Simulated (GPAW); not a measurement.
# X-ray absorption near the Zr L₃ edge of ZrIr beside the emission into the same level

ZrIr in the cubic space group Pm3̄m, a = 3.318 Å. The nearest neighbours of the Zr atom in question are eight Ir at 2.87 Å and six Zr at 3.32 Å. GPAW gave the spectrum, with LDA and dipole transitions into the empty bands. The core level stays filled, so the final states are those of the ground state. Each line is drawn as a Gaussian of 1.57 eV full width that widens to 3.5 eV at 25 eV.

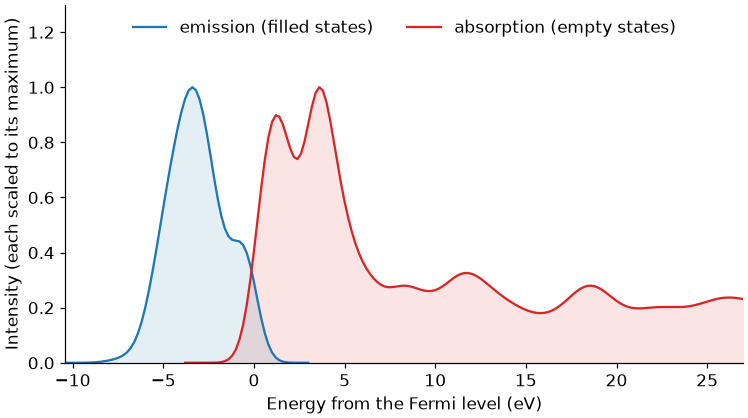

The emission is strongest 3.4 eV below the Fermi level, the absorption 3.6 eV above it. There is no gap on the mesh used, so the filled and empty parts meet. Both parts show the d and s character at the Zr atom: emission that of the filled bands, absorption that of the empty ones. Such bands belong to the neighbours as well. Only the L₃ part is shown: the L₂ edge isn't added. The missing core hole would change the absorption, in the first few eV most of all.

Values given without a source come from calculations.

What the underlying runs cost (GPAW, LDA, ZrIr, 2 atoms, cutoff 430 eV), all on 4 MPI ranks of Intel Xeon 6975P-C (Granite Rapids), shared host:

| run | k-mesh | spectrum's k-mesh | empty bands | wall time |
| --- | --- | --- | --- | --- |
| SCF | 8×8×8 | – | – | 3.7 s |
| core-level spectrum | 10×10×10 | 8×8×8 | 35 | 12 s |
